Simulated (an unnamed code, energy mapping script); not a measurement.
# Spin model of MnAu from collinear orders, part 2 of 2

How strongly do the moments of MnAu couple under LDA? The plan is to run several orders and fit a Heisenberg model.

LDA; plane waves, collinear spin, no spin–orbit coupling.

So far. Step 5 (Compensated +− start in cell B (4 atoms)): The run ends antiferromagnetic, 79.08 meV a magnetic atom above the parallel order of its cell (energies taken at zero occupation width, not the printed F). Step 6 (Run 5 (parallel; cell C, 4 atoms)): The run ends ferromagnetic. For each magnetic atom its energy differs from the parallel run of the first cell by -0.35 meV, an error that one common reference would have brought in.

In doubt: warnings of the run leave room for a lower electronic state (steps 8, 10), so energies may not be the lowest and differences between runs may mislead.

## 7. Order 6: compensated +−, cell C of 4 atoms

This order reverses 6 of the 6 neighbours at 3.21 Å, 0 of the 12 neighbours at 4.54 Å and 8 of the 8 neighbours at 5.56 Å, counted for an average magnetic atom.

Contents of input.yaml:

```yaml
crystal:
  lattice:
    - [-3.20775807, 0.0, -3.20775807]
    - [0.0, -3.20775807, -3.20775807]
    - [-3.20775807, -3.20775807, 0.0]
  atoms:
    - { symbol: Mn, position: [0.25, 0.25, 0.25], spin: 3.5 }
    - { symbol: Mn, position: [0.75, 0.75, 0.75], spin: -3.5 }
    - { symbol: Au, position: [0.5, 0.5, 0.5] }
    - { symbol: Au, position: [0.0, 0.0, 0.0] }
magnetization:
  spin_polarized: true
kpoints:
  mp_grid: { grid: [10, 10, 10] }
hamiltonian:
  xc: lda
scf:
  occupations: { method: fermi_dirac, width: 0.1 }
output:
  eigenvalues: true
```

Launch:

```console
$ dft run input.yaml --threads 4 --pin off --max-ram 8192MiB --backend cpu --events-out ev --progress --plain --runs-dir out
```

Numbers of over 12 decimals in the logs are rounded to 6 here.

The program printed:

```text
[...]
Crystal: 4 atoms, lattice volume = 66.014 Å³
Basis set: ecut = 420 eV, 1243 PW (Γ)
Bands: 45, of which v1, the nominal top of the filled ones, is band 34 counted from 1 (33 counted from 0)
Symmetry: 48 space group operations
[...]
k-points: 47 of 1000
[...]
Starting moments: Σ|m| = 7 μB on 2 of 4 sites
[...]
k-point 0 ↑: bands = [... 30 lower, 14.9775, 14.9775, 17.5396, 17.5396, 17.5396, 18.2978, 18.2978, 20.0917, ... 7 higher]
  k-point 1 ↑: bands = [... 30 lower, 14.9628, 14.9628, 17.2155, 17.5363, 17.5363, 18.2619, 18.2619, 20.1578, ... 7 higher]
  k-point 2 ↑: bands = [... 30 lower, 14.9396, 14.9396, 16.5053, 17.5150, 17.5150, 18.1825, 18.1825, 19.8739, ... 7 higher]
  k-point 46 ↓: bands = [... 30 lower, 15.2933, 15.3145, 15.4498, 15.5088, 15.6457, 17.8734, 18.0762, 18.1705, ... 7 higher]
[key lines of the parts left out:]
SCF converged after 12 iterations
Magnetization: 0.0000 μB (34.0000 up, 34.0000 down)
Free energy (F): -33411.489749 eV
Fermi energy:    16.932056 eV
```

Elapsed: 4.3 s, on 4 threads of Arm Neoverse V1, shared host; peak memory 0.54 GiB; 16 s of CPU time.

The run ends antiferromagnetic, 105.07 meV a magnetic atom below the parallel order of its cell (energies taken at zero occupation width, not the printed F).

## 8. Run 7 (parallel; cell D, 6 atoms)

A new cell needs its own zero of energy.

Contents of input.yaml:

```yaml
crystal:
  lattice:
    - [3.20775807, 0.0, 3.20775807]
    - [0.0, -3.20775807, -3.20775807]
    - [3.20775807, 3.20775807, -3.20775807]
  atoms:
    - { symbol: Mn, position: [0.333333333, 0.666666667, 0.166666667], spin: 3.5 }
    - { symbol: Mn, position: [0.666666667, 0.333333333, 0.833333333], spin: 3.5 }
    - { symbol: Mn, position: [0.0, 0.0, 0.5], spin: 3.5 }
    - { symbol: Au, position: [0.0, 0.0, 0.0] }
    - { symbol: Au, position: [0.333333333, 0.666666667, 0.666666667] }
    - { symbol: Au, position: [0.666666667, 0.333333333, 0.333333333] }
magnetization:
  spin_polarized: true
kpoints:
  mp_grid: { grid: [10, 10, 7] }
hamiltonian:
  xc: lda
scf:
  occupations: { method: fermi_dirac, width: 0.1 }
output:
  eigenvalues: true
```

The program printed:

```text
[...]
Crystal: 6 atoms, lattice volume = 99.021 Å³
Basis set: ecut = 420 eV, 1897 PW (Γ)
Bands: 68, of which v1, the nominal top of the filled ones, is band 51 counted from 1 (50 counted from 0)
Symmetry: 36 space group operations
[...]
k-points: 80 of 700
[...]
Starting moments: Σ|m| = 10.5 μB on 3 of 6 sites
[...]
k-point 0 ↑: bands = [... 47 lower, 14.8168, 15.1603, 15.1603, 15.1603, 15.1603, 15.6730, 15.6736, 15.6736, ... 13 higher]
  k-point 1 ↑: bands = [... 47 lower, 14.8025, 15.1051, 15.1051, 15.2424, 15.2424, 15.4963, 15.6434, 15.6434, ... 13 higher]
  k-point 2 ↑: bands = [... 47 lower, 14.8068, 15.0788, 15.1598, 15.1598, 15.3066, 15.3066, 15.3786, 15.5585, ... 13 higher]
  k-point 79 ↓: bands = [... 47 lower, 17.3973, 17.4724, 17.4862, 17.6975, 18.2771, 18.3452, 18.5358, 18.5461, ... 13 higher]
[key lines of the parts left out:]
SCF converged after 12 iterations
Magnetization: 12.1085 μB (57.0542 up, 44.9458 down)
Free energy (F): -50116.925208 eV
Fermi energy:    17.005121 eV
```

Run time: 25 s. Hardware: 4 threads; peak memory 0.98 GiB; 96 s of CPU time.

The run ends ferromagnetic. For each magnetic atom its energy differs from the parallel run of the first cell by 0.31 meV, an error that one common reference would have brought in.

## 9. Order 8: uncompensated ++−, cell D of 6 atoms

This order reverses 4 of the 6 neighbours at 3.21 Å, 4 of the 12 neighbours at 4.54 Å and 4 of the 8 neighbours at 5.56 Å, counted for an average magnetic atom.

input.yaml: that of step 8 with these lines changed.

```diff
@@ -8,3 +8,3 @@
     - { symbol: Mn, position: [0.666666667, 0.333333333, 0.833333333], spin: 3.5 }
-    - { symbol: Mn, position: [0.0, 0.0, 0.5], spin: 3.5 }
+    - { symbol: Mn, position: [0.0, 0.0, 0.5], spin: -3.5 }
     - { symbol: Au, position: [0.0, 0.0, 0.0] }
```

The program printed:

```text
[...]
Crystal: 6 atoms, lattice volume = 99.021 Å³
Basis set: ecut = 420 eV, 1897 PW (Γ)
Bands: 68, of which v1, the nominal top of the filled ones, is band 51 counted from 1 (50 counted from 0)
Symmetry: 12 space group operations
[...]
k-points: 80 of 700
[...]
Starting moments: Σ|m| = 10.5 μB on 3 of 6 sites
[...]
k-point 0 ↑: bands = [... 47 lower, 15.1569, 15.2105, 15.2105, 16.1418, 17.1684, 17.5081, 17.5081, 18.1742, ... 13 higher]
  k-point 1 ↑: bands = [... 47 lower, 15.1204, 15.2703, 15.2703, 15.8147, 17.2309, 17.5097, 17.5097, 18.1494, ... 13 higher]
  k-point 2 ↑: bands = [... 47 lower, 15.0999, 15.2384, 15.3346, 15.3346, 17.2042, 17.5112, 17.5112, 18.0975, ... 13 higher]
  k-point 79 ↓: bands = [... 47 lower, 15.4428, 15.7913, 16.1426, 17.4488, 17.5884, 17.6889, 18.1824, 18.2724, ... 13 higher]
[key lines of the parts left out:]
SCF converged after 14 iterations
Magnetization: 3.8287 μB (52.9143 up, 49.0857 down)
Free energy (F): -50116.998688 eV
Fermi energy:    16.965543 eV
```

Wall time 29 s (4 threads); peak memory 1 GiB; 1.8 min of CPU time.

The run ends ferrimagnetic, 24.46 meV a magnetic atom below the parallel order of its cell (energies taken at zero occupation width, not the printed F).

## 10. Parallel start in cell E (6 atoms)

The parallel order again, as the reference for this cell.

This run holds the same structure in another cell (a 4.536 → 3.208 Å, b 4.536 → 3.208 Å, c 5.556 → 9.623 Å, γ 120.0 → 90.0°).

input.yaml, the sections that differ from step 9:

```yaml
crystal:
  lattice:
    - [3.20775807, 0.0, 0.0]
    - [0.0, 3.20775807, 0.0]
    - [0.0, 0.0, 9.62327421]
  atoms:
    - { symbol: Mn, position: [0.5, 0.5, 0.166666667], spin: 3.5 }
    - { symbol: Mn, position: [0.5, 0.5, 0.5], spin: 3.5 }
    - { symbol: Mn, position: [0.5, 0.5, 0.833333333], spin: 3.5 }
    - { symbol: Au, position: [0.0, 0.0, 0.0] }
    - { symbol: Au, position: [0.0, 0.0, 0.333333333] }
    - { symbol: Au, position: [0.0, 0.0, 0.666666667] }
kpoints:
  mp_grid: { grid: [12, 12, 4] }
# magnetization, hamiltonian, scf, output: as in step 9
```

The program printed:

```text
[...]
Crystal: 6 atoms, lattice volume = 99.021 Å³
Basis set: ecut = 420 eV, 1897 PW (Γ)
Bands: 68, of which v1, the nominal top of the filled ones, is band 51 counted from 1 (50 counted from 0)
Symmetry: 48 space group operations
[...]
k-points: 84 of 576
[...]
Starting moments: Σ|m| = 10.5 μB on 3 of 6 sites
[...]
k-point 0 ↑: bands = [... 47 lower, 14.7294, 14.8165, 14.8165, 15.0026, 15.0026, 15.2060, 15.2060, 15.6724, ... 13 higher]
  k-point 1 ↑: bands = [... 47 lower, 14.8369, 14.9497, 14.9593, 15.0020, 15.0020, 15.0632, 15.3779, 15.5695, ... 13 higher]
  k-point 2 ↑: bands = [... 47 lower, 14.8376, 14.8914, 14.8914, 15.0059, 15.3115, 15.3115, 15.3115, 15.3115, ... 13 higher]
  k-point 83 ↓: bands = [... 47 lower, 16.2578, 18.2181, 18.2181, 18.9760, 18.9760, 19.0047, 19.0047, 19.7657, ... 13 higher]
[key lines of the parts left out:]
SCF converged after 12 iterations
Magnetization: 12.0933 μB (57.0466 up, 44.9534 down)
Free energy (F): -50116.925999 eV
Fermi energy:    17.000314 eV
```

Wall time 26 s (4 threads); peak memory 1 GiB; 98 s of CPU time.

The run ends ferromagnetic. For each magnetic atom its energy differs from the parallel run of the first cell by 0.00 meV, an error that one common reference would have brought in.

## 11. Order 10: uncompensated ++−, cell E of 6 atoms

This order reverses 1.33 of the 6 neighbours at 3.21 Å, 5.33 of the 12 neighbours at 4.54 Å and 5.33 of the 8 neighbours at 5.56 Å, counted for an average magnetic atom.

input.yaml: that of step 10 with these lines changed.

```diff
@@ -8,3 +8,3 @@
     - { symbol: Mn, position: [0.5, 0.5, 0.5], spin: 3.5 }
-    - { symbol: Mn, position: [0.5, 0.5, 0.833333333], spin: 3.5 }
+    - { symbol: Mn, position: [0.5, 0.5, 0.833333333], spin: -3.5 }
     - { symbol: Au, position: [0.0, 0.0, 0.0] }
```

The program printed:

```text
[...]
Crystal: 6 atoms, lattice volume = 99.021 Å³
Basis set: ecut = 420 eV, 1897 PW (Γ)
Bands: 68, of which v1, the nominal top of the filled ones, is band 51 counted from 1 (50 counted from 0)
Symmetry: 16 space group operations
[...]
k-points: 84 of 576
[...]
Starting moments: Σ|m| = 10.5 μB on 3 of 6 sites
[...]
k-point 0 ↑: bands = [... 47 lower, 15.0002, 15.1991, 15.2887, 15.2887, 15.5069, 16.6966, 17.3227, 17.5210, ... 13 higher]
  k-point 1 ↑: bands = [... 47 lower, 14.9638, 15.1868, 15.2926, 15.2926, 15.5165, 15.9314, 17.3219, 18.0383, ... 13 higher]
  k-point 2 ↑: bands = [... 47 lower, 14.8808, 15.1752, 15.2966, 15.2966, 15.5012, 15.5254, 17.3211, 18.0780, ... 13 higher]
  k-point 83 ↓: bands = [... 47 lower, 16.0187, 16.0914, 16.0914, 18.1890, 18.7086, 18.7086, 18.7175, 18.9766, ... 13 higher]
[key lines of the parts left out:]
SCF converged after 14 iterations
Magnetization: 4.0507 μB (53.0253 up, 48.9747 down)
Free energy (F): -50117.110160 eV
Fermi energy:    16.995592 eV
```

Run time: 30 s. Hardware: 4 threads; peak memory 1 GiB; 1.9 min of CPU time.

The run ends ferrimagnetic, 64.42 meV a magnetic atom below the parallel order of its cell (energies taken at zero occupation width, not the printed F).

## 12. The fit

Each energy difference is a sum of couplings weighted by the pairs that the order reverses. A few near shells are fitted to the differences by least squares. Energies are those extrapolated to zero occupation width, not the free energies F.

The orders side by side; each is measured from the parallel order in the same cell and on the same mesh:

```tsv
order	atoms	energy (meV a magnetic atom)	moments (μB)	moments kept as typed	opposed neighbours at 3.21, 4.54, 5.56 Å
parallel in cell A	4	0.00	3.82	yes	0, 0, 0
compensated +− in cell A	4	-101.83	3.83	yes	2, 8, 8
parallel in cell B	4	0.00	3.82	yes	0, 0, 0
compensated +− in cell B	4	79.08	3.78	yes	4, 8, 0
parallel in cell C	4	0.00	3.82	yes	0, 0, 0
compensated +− in cell C	4	-105.07	3.80	yes	6, 0, 8
parallel in cell D	6	0.00	3.82	yes	0, 0, 0
uncompensated ++− in cell D	6	-24.46	3.77 to 3.87	yes	4, 4, 4
parallel in cell E	6	0.00	3.82	yes	0, 0, 0
uncompensated ++− in cell E	6	-64.42	3.82	yes	1.33, 5.33, 5.33
```

Couplings from the energies, with E = −Σ J e·e over ordered pairs:

```tsv
pair	distance (Å)	neighbours	J (meV)
Mn–Mn	3.21	6	4.59
Mn–Mn	4.54	12	2.63
Mn–Mn	5.56	8	-10.0
Mn–Mn	6.42	6	-0.131
```

Adding the shell at 7.17 Å gives 3.7, 2.6, -10, 0.27 and 0.26 meV and a mean-field temperature of 658 K, an exact solve that tests nothing.

In mean field these couplings order at 645 K, at q = (0.50, 0.50, 0.50) in fractions of the conventional cell's reciprocal vectors, and give a Curie–Weiss temperature of -170 K.

## 13. Finite temperature

Mean field ignores fluctuations and overstates the ordering temperature, so the model is also sampled. The heat capacity peaks where order sets in.

Classical unit spins with these couplings on 6×6×6 copies of a cell that holds the lowest order (432 spins), heat-bath sweeps, cooled from random directions, 1456 sweeps to settle and 4368 measured at each temperature, averaged over 4 runs.

```tsv
T (K)	order along the lowest pattern	net moment	heat capacity (k_B a spin)
77.4	0.95	0.01	1.04
132	0.91	0.01	1.07
215	0.84	0.02	1.14
270	0.79	0.02	1.23
325	0.73	0.02	1.41
407	0.60	0.03	1.81
462	0.47	0.03	2.03
517	0.28	0.03	1.65
572	0.17	0.04	0.73
655	0.11	0.04	0.33
710	0.10	0.04	0.24
```

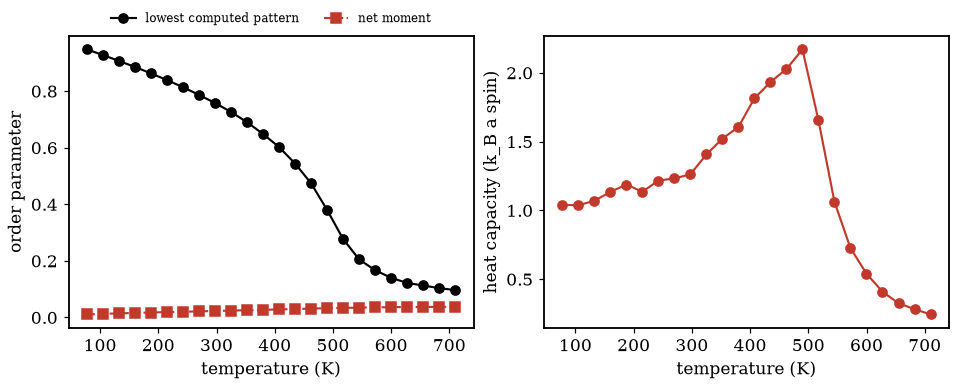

Order parameter and heat capacity against temperature.

The smoothed heat capacity peaks at 470 K.

## 14. Against another level

The first set of orders, under PBE, took 11 min of CPU time summed over its finished orders (seed run apart), these 11 min.

```tsv
quantity	this set	first set
J at 3.21 Å, meV	4.59	5.61
J at 4.54 Å, meV	2.63	2.62
J at 5.56 Å, meV	-10.0	-10.5
J at 6.42 Å, meV	-0.131	-0.161
ordering temperature, mean field, K	645	648
heat-capacity peak, Monte Carlo, K	470	455
```

The coupling that led in the first set goes from -10.5 to -10.0 meV.

## 15. Outcome

| Item | Value |
| --- | --- |
| lowest order tried | compensated +− in cell C |
| largest fitted value, Mn–Mn at 5.56 Å | -10.0 meV |
| ordering temperature, mean field | 645 K |
| heat-capacity peak, Monte Carlo | 470 K |

Of the orders tried, MnAu prefers the order “compensated +− in cell C” under LDA, with 6 of 6 neighbours at 3.21 Å, 0 of 12 neighbours at 4.54 Å and 8 of 8 neighbours at 5.56 Å opposed, and the heat capacity of the fitted model peaks near 470 K (Monte Carlo, classical spins). The coupling at 5.56 Å is 0.96 times that of the first set, at 1.0 times the CPU time. The largest fitted coupling is the Mn–Mn pair at 5.56 Å, antiferromagnetic at -10 meV. It also takes up the part of reversed shells that are not fitted, so neither its size nor its rank as a single path is established. The orders also reverse pairs at 7.17 Å, which are not fitted, so the fitted values hold their part too. With 5 differences for 4 couplings the fit misses by 2.7 meV at most, a small part of the spread. In the fitted orders moments change by up to 1.4 % against the parallel run of the same cell, so their size stays put. Every order is gapless on its mesh at this level. In a metal exchange reaches farther, and a short model of fixed moments is less apt. Monte Carlo puts the peak at 0.73 of the mean-field temperature, since mean field leaves out fluctuations. In tests on simple cubic and body-centred models such peaks lay 5 to 6 % under the bulk value.

[Logs and program files are shortened in this print: banners, set-up blocks, solver, clock and traceback lines can be left out without a mark of their own.]

[Logs are printed without paths, hosts, clocks, repeated set-up lines and the standing remarks that a program may print on its own settings, such as how far it seeks lower states.]

[Hosts, paths, dates, database ids (printed as entryN), source tags and the programs' standing remarks are cut or masked in the printed files.]

[Where a cell is said to come from a database of computed structures, the database is the Materials Project.]
